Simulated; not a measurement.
# BH3 (singlet): PBE, revPBE, r2SCAN, PBE0 over a scan of the scale of all distances, cc-pVDZ, part 2 of 3

Gaussian basis; cc-pVDZ, all electrons in the functionals. Earlier steps stand in the parts before.

**18. r2SCAN, 0.889**

The input, in.yaml:

```yaml
crystal:
  periodic: [false, false, false]
  atoms:
    - {symbol: B, position_ang: [0.000000, 0.000000, 0.000000]}
    - {symbol: H, position_ang: [1.060912, 0.012940, -0.000229]}
    - {symbol: H, position_ang: [-0.541663, 0.912303, -0.002522]}
    - {symbol: H, position_ang: [-0.519249, -0.925243, 0.002751]}
basis:
  gaussian: {orbitals: cc-pVDZ}
hamiltonian: {xc: {name: r2SCAN}}
output: {forces: true}
```

Run with:

```console
$ dft run in.yaml --threads 1 --pin off --events-out ev --progress --plain --max-ram 2393MiB
```

The program printed (excerpt; [...] marks lines left out):

```text
Functional definition: r2SCAN
  name "r2SCAN"
  cite "Furness, Kaplan, Ning, Perdew & Sun, J. Phys. Chem. Lett. 11, 8208 (2020) doi:10.1021/acs.jpclett.0c02405"
  cite "Furness, Kaplan, Ning, Perdew & Sun, J. Phys. Chem. Lett. 11, 9248 (2020) doi:10.1021/acs.jpclett.0c03077"
  parent r2scan
[...]
328 factors; their error is unknown
[...]
Total energy: -722.17720496 eV, -26.5395227730 hartree
Atom 0 at     0.000000     0.000000     0.000000 Å, force     0.000015     0.000000    -0.000000 eV/Å
Atom 1 at     1.060912     0.012940    -0.000229 Å, force     4.973644     0.060664    -0.001074 eV/Å
Atom 2 at    -0.541663     0.912303    -0.002522 Å, force    -2.539370     4.277077    -0.011824 eV/Å
Atom 3 at    -0.519249    -0.925243     0.002751 Å, force    -2.434289    -4.337742     0.012897 eV/Å
Dipole moment:     0.000002     0.000000    -0.000000 e Å
```

It took 0.57 s on 1 thread of Arm Neoverse V2, shared host.

**19. r2SCAN, 1.000**

The input, in.yaml:

```yaml
crystal:
  periodic: [false, false, false]
  atoms:
    - {symbol: B, position_ang: [0.000000, 0.000000, 0.000000]}
    - {symbol: H, position_ang: [1.193377, 0.014556, -0.000258]}
    - {symbol: H, position_ang: [-0.609294, 1.026213, -0.002837]}
    - {symbol: H, position_ang: [-0.584082, -1.040768, 0.003095]}
basis:
  gaussian: {orbitals: cc-pVDZ}
hamiltonian: {xc: {name: r2SCAN}}
```

Launched as before.

The program printed (excerpt; [...] marks lines left out):

```text
Functional definition: r2SCAN
  name "r2SCAN"
  cite "Furness, Kaplan, Ning, Perdew & Sun, J. Phys. Chem. Lett. 11, 8208 (2020) doi:10.1021/acs.jpclett.0c02405"
  cite "Furness, Kaplan, Ning, Perdew & Sun, J. Phys. Chem. Lett. 11, 9248 (2020) doi:10.1021/acs.jpclett.0c03077"
  parent r2scan
[...]
328 factors; their error is unknown
[...]
mean field -723.12535006 eV, -26.5743664629 hartree, gradient 6.5e-6 eV, S^2 0.000000; 0 other end points of the search recorded, 0 dependent functions left out
reference -723.12535731 eV, -26.5743667292 hartree; 4, 4 occupied and 25, 25 virtual orbitals, 328 factors
Total energy: -723.12535731 eV, -26.5743667292 hartree
```

It took 0.52 s on 1 thread of Arm Neoverse V2, shared host.

**20. r2SCAN, 1.122**

The input, in.yaml:

```yaml
crystal:
  periodic: [false, false, false]
  atoms:
    - {symbol: B, position_ang: [0.000000, 0.000000, 0.000000]}
    - {symbol: H, position_ang: [1.338969, 0.016331, -0.000289]}
    - {symbol: H, position_ang: [-0.683628, 1.151411, -0.003183]}
    - {symbol: H, position_ang: [-0.655340, -1.167742, 0.003473]}
basis:
  gaussian: {orbitals: cc-pVDZ}
hamiltonian: {xc: {name: r2SCAN}}
output: {forces: true}
```

Launched as before.

The program printed (excerpt; [...] marks lines left out):

```text
Functional definition: r2SCAN
  name "r2SCAN"
  cite "Furness, Kaplan, Ning, Perdew & Sun, J. Phys. Chem. Lett. 11, 8208 (2020) doi:10.1021/acs.jpclett.0c02405"
  cite "Furness, Kaplan, Ning, Perdew & Sun, J. Phys. Chem. Lett. 11, 9248 (2020) doi:10.1021/acs.jpclett.0c03077"
  parent r2scan
[...]
328 factors; their error is unknown
[...]
Total energy: -722.60269766 eV, -26.5551593414 hartree
Atom 0 at     0.000000     0.000000     0.000000 Å, force     0.000023     0.000000    -0.000000 eV/Å
Atom 1 at     1.338969     0.016331    -0.000289 Å, force    -2.356132    -0.028737     0.000509 eV/Å
Atom 2 at    -0.683628     1.151411    -0.003183 Å, force     1.202943    -2.026067     0.005602 eV/Å
Atom 3 at    -0.655340    -1.167742     0.003473 Å, force     1.153166     2.054804    -0.006111 eV/Å
Dipole moment:    -0.000001    -0.000000     0.000000 e Å
```

Wall time 0.57 s (1 thread of Arm Neoverse V2, shared host).

From 1.000: +12.1 kcal/mol.

**21. r2SCAN, 1.283**

The input, in.yaml:

```yaml
crystal:
  periodic: [false, false, false]
  atoms:
    - {symbol: B, position_ang: [0.000000, 0.000000, 0.000000]}
    - {symbol: H, position_ang: [1.531102, 0.018675, -0.000331]}
    - {symbol: H, position_ang: [-0.781725, 1.316631, -0.003640]}
    - {symbol: H, position_ang: [-0.749378, -1.335306, 0.003971]}
basis:
  gaussian: {orbitals: cc-pVDZ}
hamiltonian: {xc: {name: r2SCAN}}
```

Same command.

The program printed (excerpt; [...] marks lines left out):

```text
Functional definition: r2SCAN
  name "r2SCAN"
  cite "Furness, Kaplan, Ning, Perdew & Sun, J. Phys. Chem. Lett. 11, 8208 (2020) doi:10.1021/acs.jpclett.0c02405"
  cite "Furness, Kaplan, Ning, Perdew & Sun, J. Phys. Chem. Lett. 11, 9248 (2020) doi:10.1021/acs.jpclett.0c03077"
  parent r2scan
[...]
328 factors; their error is unknown
[...]
mean field -720.76576186 eV, -26.4876531957 hartree, gradient 2.5e-5 eV, S^2 0.000000; 0 other end points of the search recorded, 0 dependent functions left out
reference -720.76576952 eV, -26.4876534773 hartree; 4, 4 occupied and 25, 25 virtual orbitals, 328 factors
Total energy: -720.76576952 eV, -26.4876534773 hartree
```

It took 0.51 s on 1 thread of Arm Neoverse V2, shared host.

From 1.000: +54.4 kcal/mol.

**22. r2SCAN, 1.493**

The input, in.yaml:

```yaml
crystal:
  periodic: [false, false, false]
  atoms:
    - {symbol: B, position_ang: [0.000000, 0.000000, 0.000000]}
    - {symbol: H, position_ang: [1.781712, 0.021731, -0.000385]}
    - {symbol: H, position_ang: [-0.909677, 1.532135, -0.004236]}
    - {symbol: H, position_ang: [-0.872035, -1.553867, 0.004621]}
basis:
  gaussian: {orbitals: cc-pVDZ}
hamiltonian: {xc: {name: r2SCAN}}
```

Launched as before.

The program printed (excerpt; [...] marks lines left out):

```text
Functional definition: r2SCAN
  name "r2SCAN"
  cite "Furness, Kaplan, Ning, Perdew & Sun, J. Phys. Chem. Lett. 11, 8208 (2020) doi:10.1021/acs.jpclett.0c02405"
  cite "Furness, Kaplan, Ning, Perdew & Sun, J. Phys. Chem. Lett. 11, 9248 (2020) doi:10.1021/acs.jpclett.0c03077"
  parent r2scan
[...]
328 factors; their error is unknown
[...]
mean field -717.83012585 eV, -26.3797705623 hartree, gradient 2.7e-6 eV, S^2 0.000000; 0 other end points of the search recorded, 0 dependent functions left out
reference -717.83013391 eV, -26.3797708585 hartree; 4, 4 occupied and 25, 25 virtual orbitals, 328 factors
Total energy: -717.83013391 eV, -26.3797708585 hartree
```

It took 0.54 s on 1 thread of Arm Neoverse V2, shared host.

From 1.000: +122.1 kcal/mol.

**23. r2SCAN, 1.750**

The input, in.yaml:

```yaml
crystal:
  periodic: [false, false, false]
  atoms:
    - {symbol: B, position_ang: [0.000000, 0.000000, 0.000000]}
    - {symbol: H, position_ang: [2.088409, 0.025472, -0.000451]}
    - {symbol: H, position_ang: [-1.066265, 1.795872, -0.004965]}
    - {symbol: H, position_ang: [-1.022144, -1.821344, 0.005416]}
basis:
  gaussian: {orbitals: cc-pVDZ}
magnetization: {spin_polarized: true, initial_magnetization: 0}
hamiltonian: {xc: {name: r2SCAN}}
```

Launched as before.

The program printed (excerpt; [...] marks lines left out):

```text
Functional definition: r2SCAN
  name "r2SCAN"
  cite "Furness, Kaplan, Ning, Perdew & Sun, J. Phys. Chem. Lett. 11, 8208 (2020) doi:10.1021/acs.jpclett.0c02405"
  cite "Furness, Kaplan, Ning, Perdew & Sun, J. Phys. Chem. Lett. 11, 9248 (2020) doi:10.1021/acs.jpclett.0c03077"
  parent r2scan
[...]
328 factors; their error is unknown
[...]
mean field -714.60303330 eV, -26.2611770986 hartree, gradient 3.5e-6 eV, S^2 0.259593; 5 other end points of the search recorded, 0 dependent functions left out
reference -714.60304337 eV, -26.2611774684 hartree; 4, 4 occupied and 25, 25 virtual orbitals, 328 factors
Total energy: -714.60304337 eV, -26.2611774684 hartree
```

Wall time 3.5 s (1 thread of Arm Neoverse V2, shared host).

From the report: ⟨S²⟩ of the determinant 0.260 (pure singlet: 0.00).

From 1.000: +196.5 kcal/mol.

**24. r2SCAN, 2.034**

The input, in.yaml:

```yaml
crystal:
  periodic: [false, false, false]
  atoms:
    - {symbol: B, position_ang: [0.000000, 0.000000, 0.000000]}
    - {symbol: H, position_ang: [2.427328, 0.029606, -0.000525]}
    - {symbol: H, position_ang: [-1.239305, 2.087316, -0.005770]}
    - {symbol: H, position_ang: [-1.188024, -2.116922, 0.006295]}
basis:
  gaussian: {orbitals: cc-pVDZ}
magnetization: {spin_polarized: true, initial_magnetization: 0}
hamiltonian: {xc: {name: r2SCAN}}
```

Same command.

The program printed (excerpt; [...] marks lines left out):

```text
Functional definition: r2SCAN
  name "r2SCAN"
  cite "Furness, Kaplan, Ning, Perdew & Sun, J. Phys. Chem. Lett. 11, 8208 (2020) doi:10.1021/acs.jpclett.0c02405"
  cite "Furness, Kaplan, Ning, Perdew & Sun, J. Phys. Chem. Lett. 11, 9248 (2020) doi:10.1021/acs.jpclett.0c03077"
  parent r2scan
[...]
328 factors; their error is unknown
[...]
mean field -712.69459161 eV, -26.1910431601 hartree, gradient 1.5e-5 eV, S^2 1.272968; 11 other end points of the search recorded, 0 dependent functions left out
reference -712.69460337 eV, -26.1910435920 hartree; 4, 4 occupied and 25, 25 virtual orbitals, 328 factors
Total energy: -712.69460337 eV, -26.1910435920 hartree
```

Run time: 3.4 s. Hardware: 1 thread of Arm Neoverse V2, shared host.

From the report: ⟨S²⟩ of the determinant 1.273 (pure singlet: 0.00). The determinant is far from a pure spin state, so its energy mixes those of several spin states (harmless only where they are near-degenerate, as at dissociation).

From 1.000: +240.5 kcal/mol.

**25. r2SCAN, 2.393**

The input, in.yaml:

```yaml
crystal:
  periodic: [false, false, false]
  atoms:
    - {symbol: B, position_ang: [0.000000, 0.000000, 0.000000]}
    - {symbol: H, position_ang: [2.855751, 0.034831, -0.000617]}
    - {symbol: H, position_ang: [-1.458042, 2.455727, -0.006789]}
    - {symbol: H, position_ang: [-1.397709, -2.490558, 0.007406]}
basis:
  gaussian: {orbitals: cc-pVDZ}
magnetization: {spin_polarized: true, initial_magnetization: 0}
hamiltonian: {xc: {name: r2SCAN}}
```

Same command.

The program printed (excerpt; [...] marks lines left out):

```text
Functional definition: r2SCAN
  name "r2SCAN"
  cite "Furness, Kaplan, Ning, Perdew & Sun, J. Phys. Chem. Lett. 11, 8208 (2020) doi:10.1021/acs.jpclett.0c02405"
  cite "Furness, Kaplan, Ning, Perdew & Sun, J. Phys. Chem. Lett. 11, 9248 (2020) doi:10.1021/acs.jpclett.0c03077"
  parent r2scan
[...]
328 factors; their error is unknown
[...]
mean field -711.73426031 eV, -26.1557516358 hartree, gradient 2.1e-5 eV, S^2 1.675909; 16 other end points of the search recorded, 0 dependent functions left out
reference -711.73427414 eV, -26.1557521437 hartree; 4, 4 occupied and 25, 25 virtual orbitals, 328 factors
Total energy: -711.73427414 eV, -26.1557521437 hartree
```

It took 5.5 s on 1 thread of Arm Neoverse V2, shared host.

From the report: ⟨S²⟩ of the determinant 1.676 (pure singlet: 0.00). The determinant is far from a pure spin state, so its energy mixes those of several spin states (harmless only where they are near-degenerate, as at dissociation).

From 1.000: +262.7 kcal/mol.

**26. PBE0, 0.889**

The input, in.yaml:

```yaml
crystal:
  periodic: [false, false, false]
  atoms:
    - {symbol: B, position_ang: [0.000000, 0.000000, 0.000000]}
    - {symbol: H, position_ang: [1.060912, 0.012940, -0.000229]}
    - {symbol: H, position_ang: [-0.541663, 0.912303, -0.002522]}
    - {symbol: H, position_ang: [-0.519249, -0.925243, 0.002751]}
basis:
  gaussian: {orbitals: cc-pVDZ}
hamiltonian: {xc: {name: PBE0}}
output: {forces: true, orbitals: {seedname: orbitals}}
```

Launched as before.

The program printed (excerpt; [...] marks lines left out):

```text
Functional definition: PBE0
  name "PBE0"
  cite "Adamo & Barone, J. Chem. Phys. 110, 6158 (1999) doi:10.1063/1.478522"
  cite "Perdew, Burke & Ernzerhof, Phys. Rev. Lett. 77, 3865 (1996) doi:10.1103/PhysRevLett.77.3865"
  parent pbe
[...]
259 factors; integrals over basis functions are off by at most 1.0e-3 eV
[...]
Total energy: -721.63575430 eV, -26.5196248282 hartree
Atom 0 at     0.000000     0.000000     0.000000 Å, force    -0.000064    -0.000001     0.000000 eV/Å
Atom 1 at     1.060912     0.012940    -0.000229 Å, force     5.030013     0.061352    -0.001086 eV/Å
Atom 2 at    -0.541663     0.912303    -0.002522 Å, force    -2.568109     4.325418    -0.011957 eV/Å
Atom 3 at    -0.519249    -0.925243     0.002751 Å, force    -2.461840    -4.386769     0.013043 eV/Å
Dipole moment:    -0.000000    -0.000000     0.000000 e Å
```

Run time: 0.27 s. Hardware: 1 thread of Arm Neoverse V2, shared host.

The fields below are evaluated on a grid from the run's orbitals.

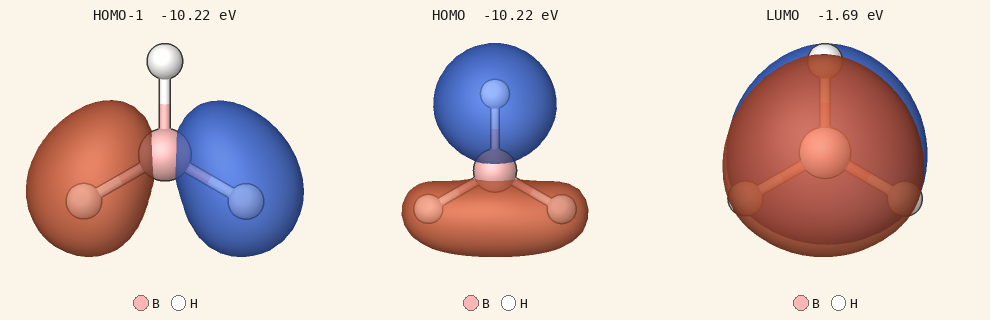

PBE0/cc-pVDZ orbitals near the gap, drawn at the value that encloses 70 % of each; the two colours are the two signs.

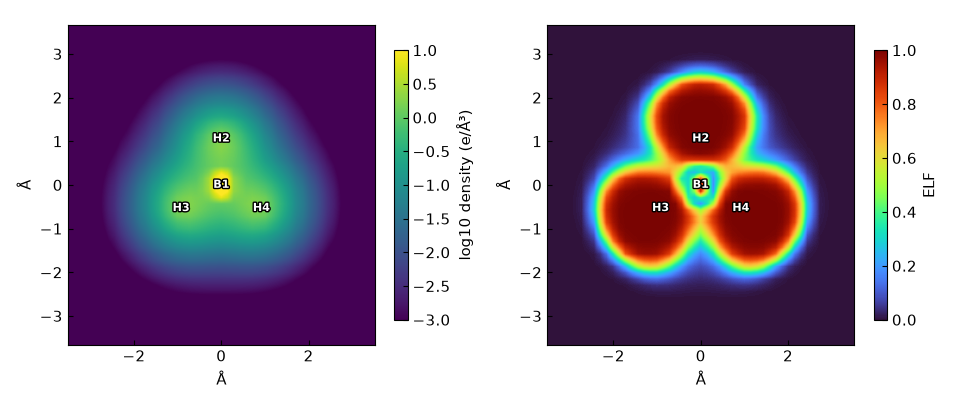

Density (left) and ELF (right) in a plane through or near 4 of the atoms.

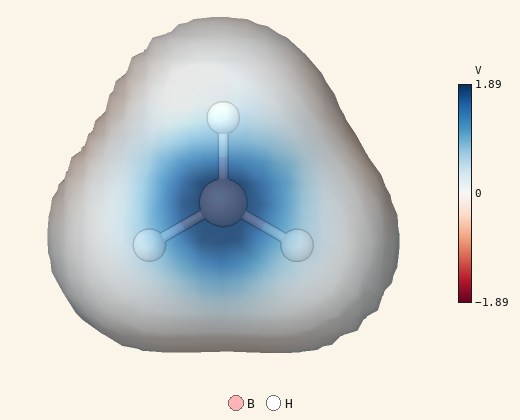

The potential that a unit positive charge feels on the 0.002 e/bohr³ surface, from -0.28 to 1.89 V.

**27. PBE0, 1.000**

The input, in.yaml:

```yaml
crystal:
  periodic: [false, false, false]
  atoms:
    - {symbol: B, position_ang: [0.000000, 0.000000, 0.000000]}
    - {symbol: H, position_ang: [1.193377, 0.014556, -0.000258]}
    - {symbol: H, position_ang: [-0.609294, 1.026213, -0.002837]}
    - {symbol: H, position_ang: [-0.584082, -1.040768, 0.003095]}
basis:
  gaussian: {orbitals: cc-pVDZ}
hamiltonian: {xc: {name: PBE0}}
output: {orbitals: {seedname: orbitals}}
```

The command is unchanged.

The program printed (excerpt; [...] marks lines left out):

```text
Functional definition: PBE0
  name "PBE0"
  cite "Adamo & Barone, J. Chem. Phys. 110, 6158 (1999) doi:10.1063/1.478522"
  cite "Perdew, Burke & Ernzerhof, Phys. Rev. Lett. 77, 3865 (1996) doi:10.1103/PhysRevLett.77.3865"
  parent pbe
[...]
328 factors; their error is unknown
[...]
mean field -722.60205062 eV, -26.5551355631 hartree, gradient 3.6e-5 eV, S^2 0.000000; 0 other end points of the search recorded, 0 dependent functions left out
reference -722.60206953 eV, -26.5551362578 hartree; 4, 4 occupied and 25, 25 virtual orbitals, 328 factors
Total energy: -722.60206953 eV, -26.5551362578 hartree
```

Wall time 0.18 s (1 thread of Arm Neoverse V2, shared host).

The fields below are evaluated on a grid from the run's orbitals.

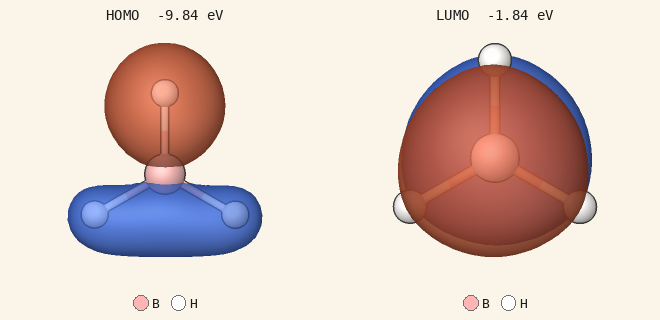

PBE0/cc-pVDZ orbitals near the gap, drawn at the value that encloses 70 % of each; the two colours are the two signs.

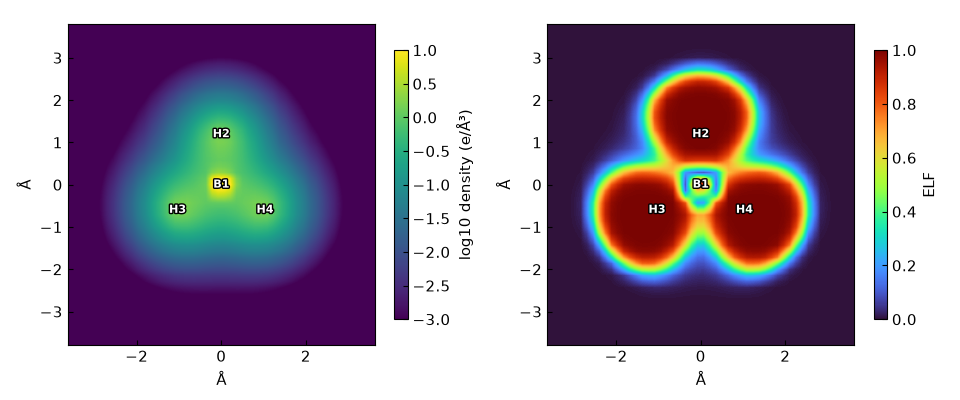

Density (left) and ELF (right) in a plane through or near 4 of the atoms.

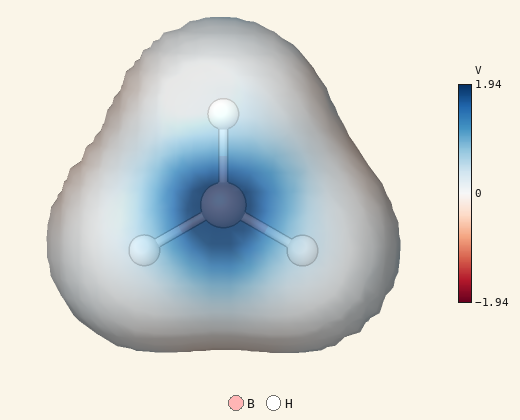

The potential that a unit positive charge feels on the 0.002 e/bohr³ surface, from -0.24 to 1.94 V.

**28. PBE0, 1.122**

The input, in.yaml:

```yaml
crystal:
  periodic: [false, false, false]
  atoms:
    - {symbol: B, position_ang: [0.000000, 0.000000, 0.000000]}
    - {symbol: H, position_ang: [1.338969, 0.016331, -0.000289]}
    - {symbol: H, position_ang: [-0.683628, 1.151411, -0.003183]}
    - {symbol: H, position_ang: [-0.655340, -1.167742, 0.003473]}
basis:
  gaussian: {orbitals: cc-pVDZ}
hamiltonian: {xc: {name: PBE0}}
output: {forces: true, orbitals: {seedname: orbitals}}
```

Launched as before.

The program printed (excerpt; [...] marks lines left out):

```text
Functional definition: PBE0
  name "PBE0"
  cite "Adamo & Barone, J. Chem. Phys. 110, 6158 (1999) doi:10.1063/1.478522"
  cite "Perdew, Burke & Ernzerhof, Phys. Rev. Lett. 77, 3865 (1996) doi:10.1103/PhysRevLett.77.3865"
  parent pbe
[...]
259 factors; integrals over basis functions are off by at most 1.4e-3 eV
[...]
Total energy: -722.08498463 eV, -26.5361337385 hartree
Atom 0 at     0.000000     0.000000     0.000000 Å, force     0.000029     0.000000    -0.000000 eV/Å
Atom 1 at     1.338969     0.016331    -0.000289 Å, force    -2.363423    -0.028826     0.000511 eV/Å
Atom 2 at    -0.683628     1.151411    -0.003183 Å, force     1.206663    -2.032362     0.005619 eV/Å
Atom 3 at    -0.655340    -1.167742     0.003473 Å, force     1.156732     2.061188    -0.006130 eV/Å
Dipole moment:    -0.000001    -0.000000     0.000000 e Å
```

It took 0.27 s on 1 thread of Arm Neoverse V2, shared host.

From 1.000: +11.9 kcal/mol.

**29. PBE0, 1.283**

The input, in.yaml:

```yaml
crystal:
  periodic: [false, false, false]
  atoms:
    - {symbol: B, position_ang: [0.000000, 0.000000, 0.000000]}
    - {symbol: H, position_ang: [1.531102, 0.018675, -0.000331]}
    - {symbol: H, position_ang: [-0.781725, 1.316631, -0.003640]}
    - {symbol: H, position_ang: [-0.749378, -1.335306, 0.003971]}
basis:
  gaussian: {orbitals: cc-pVDZ}
hamiltonian: {xc: {name: PBE0}}
output: {orbitals: {seedname: orbitals}}
```

The command is unchanged.

The program printed (excerpt; [...] marks lines left out):

```text
Functional definition: PBE0
  name "PBE0"
  cite "Adamo & Barone, J. Chem. Phys. 110, 6158 (1999) doi:10.1063/1.478522"
  cite "Perdew, Burke & Ernzerhof, Phys. Rev. Lett. 77, 3865 (1996) doi:10.1103/PhysRevLett.77.3865"
  parent pbe
[...]
328 factors; their error is unknown
[...]
mean field -720.22841539 eV, -26.4679060773 hartree, gradient 3.7e-5 eV, S^2 0.000000; 0 other end points of the search recorded, 0 dependent functions left out
reference -720.22843538 eV, -26.4679068119 hartree; 4, 4 occupied and 25, 25 virtual orbitals, 328 factors
Total energy: -720.22843538 eV, -26.4679068119 hartree
```

Wall time 0.18 s (1 thread of Arm Neoverse V2, shared host).

From 1.000: +54.7 kcal/mol.

Orbitals, density, ELF and potential are computed afterwards from the orbital file.

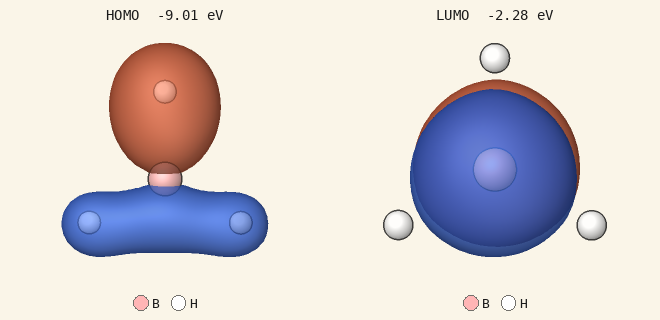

PBE0/cc-pVDZ orbitals near the gap, drawn at the value that encloses 70 % of each; the two colours are the two signs.

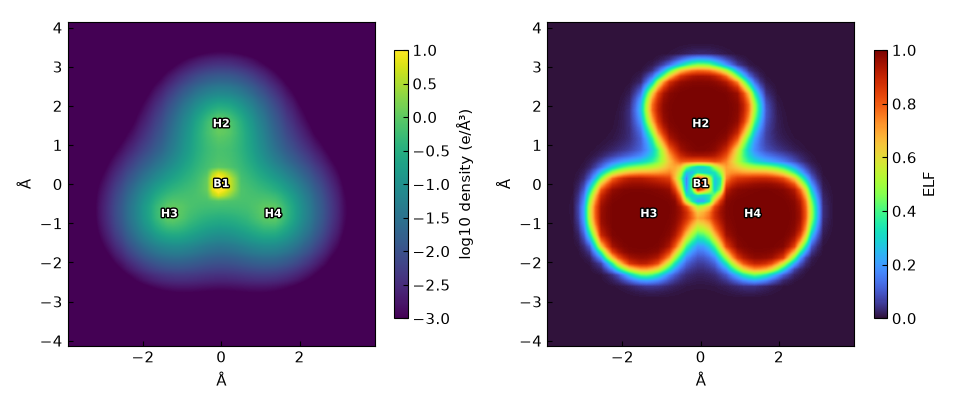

Density (left) and ELF (right) in a plane through or near 4 of the atoms.

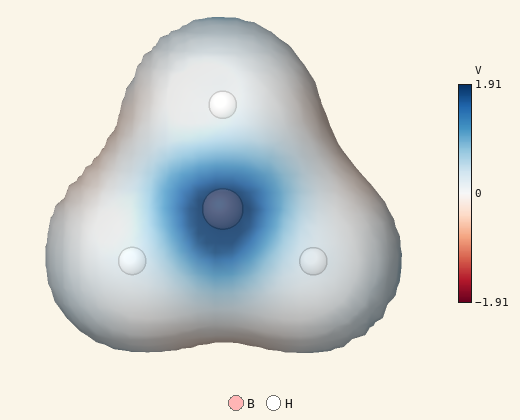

The potential that a unit positive charge feels on the 0.002 e/bohr³ surface, from -0.27 to 1.91 V.

**30. PBE0, 1.493**

The input, in.yaml:

```yaml
crystal:
  periodic: [false, false, false]
  atoms:
    - {symbol: B, position_ang: [0.000000, 0.000000, 0.000000]}
    - {symbol: H, position_ang: [1.781712, 0.021731, -0.000385]}
    - {symbol: H, position_ang: [-0.909677, 1.532135, -0.004236]}
    - {symbol: H, position_ang: [-0.872035, -1.553867, 0.004621]}
basis:
  gaussian: {orbitals: cc-pVDZ}
hamiltonian: {xc: {name: PBE0}}
output: {orbitals: {seedname: orbitals}}
```

Same command.

The program printed (excerpt; [...] marks lines left out):

```text
Functional definition: PBE0
  name "PBE0"
  cite "Adamo & Barone, J. Chem. Phys. 110, 6158 (1999) doi:10.1063/1.478522"
  cite "Perdew, Burke & Ernzerhof, Phys. Rev. Lett. 77, 3865 (1996) doi:10.1103/PhysRevLett.77.3865"
  parent pbe
[...]
328 factors; their error is unknown
[...]
mean field -717.22208428 eV, -26.3574254467 hartree, gradient 1.9e-5 eV, S^2 0.000000; 0 other end points of the search recorded, 0 dependent functions left out
reference -717.22210557 eV, -26.3574262292 hartree; 4, 4 occupied and 25, 25 virtual orbitals, 328 factors
Total energy: -717.22210557 eV, -26.3574262292 hartree
```

It took 0.21 s on 1 thread of Arm Neoverse V2, shared host.

From 1.000: +124.1 kcal/mol.

(Part 2 of 3 ends here.)
